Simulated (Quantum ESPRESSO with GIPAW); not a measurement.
# Reading a static ¹⁹F powder pattern: NaMgF₃

NaMgF₃, cubic, space group Pm3̄m (No. 221). Shieldings were computed by the GIPAW method with PBEsol in Quantum ESPRESSO, with the atoms as given. A straight line, fitted to 14 measured shifts of other solids with a scatter of 7.1 ppm, turns shielding into shift; the zero is CFCl₃. The plot shows what the F site would give in a powder that doesn't spin, from the shielding tensor alone; couplings to other nuclei are left out, and 0.61 ppm of broadening is added. The tensor is scaled by the slope of the line, as the shift is.

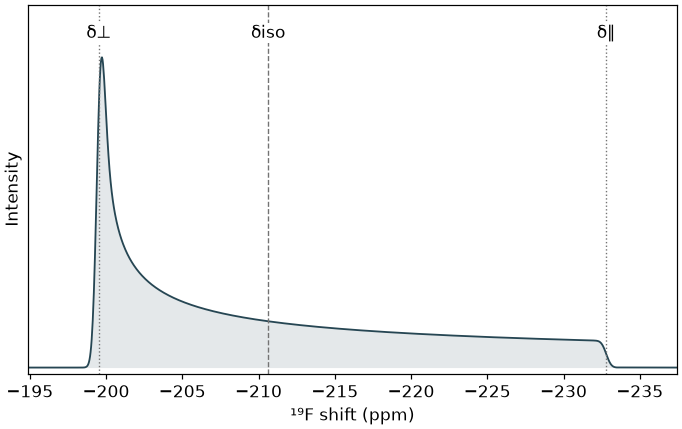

Each F atom has two Mg and four Na at 1.98 to 2.79 Å. Two of the three principal shifts coincide, so the pattern has one high edge at δ⊥ = −199.5 ppm, where the field lies across the unique axis, and runs out at δ∥ = −232.8 ppm, where it lies along it. Far more crystallites have the axis across the field than along it, which is why the edge at δ⊥ is the high one. The span is 33.3 ppm and the skew 1.00; the mean of the three, −210.6 ppm, is where the line stands under fast magic-angle spinning. The structure is taken as given: this run doesn't tell whether it is the form that the compound takes at room conditions.

Wall times in the study that this comes from, which may hold more runs than are used here (PBEsol, NaMgF3, 5 atoms, k-mesh 4×4×4, cutoff 75 Ry), all on 4 MPI ranks of Arm Neoverse V2, shared host:

| program | run | wall time |
| --- | --- | --- |
| Quantum ESPRESSO's pw.x | SCF | 4.7 s |
| Quantum ESPRESSO's gipaw.x | NMR shieldings | 48 s |

Each time is that of one step. Some steps read the files of earlier runs, which need not all be listed here.

[This study's Quantum ESPRESSO runs used a patched development version (8.0dev).]
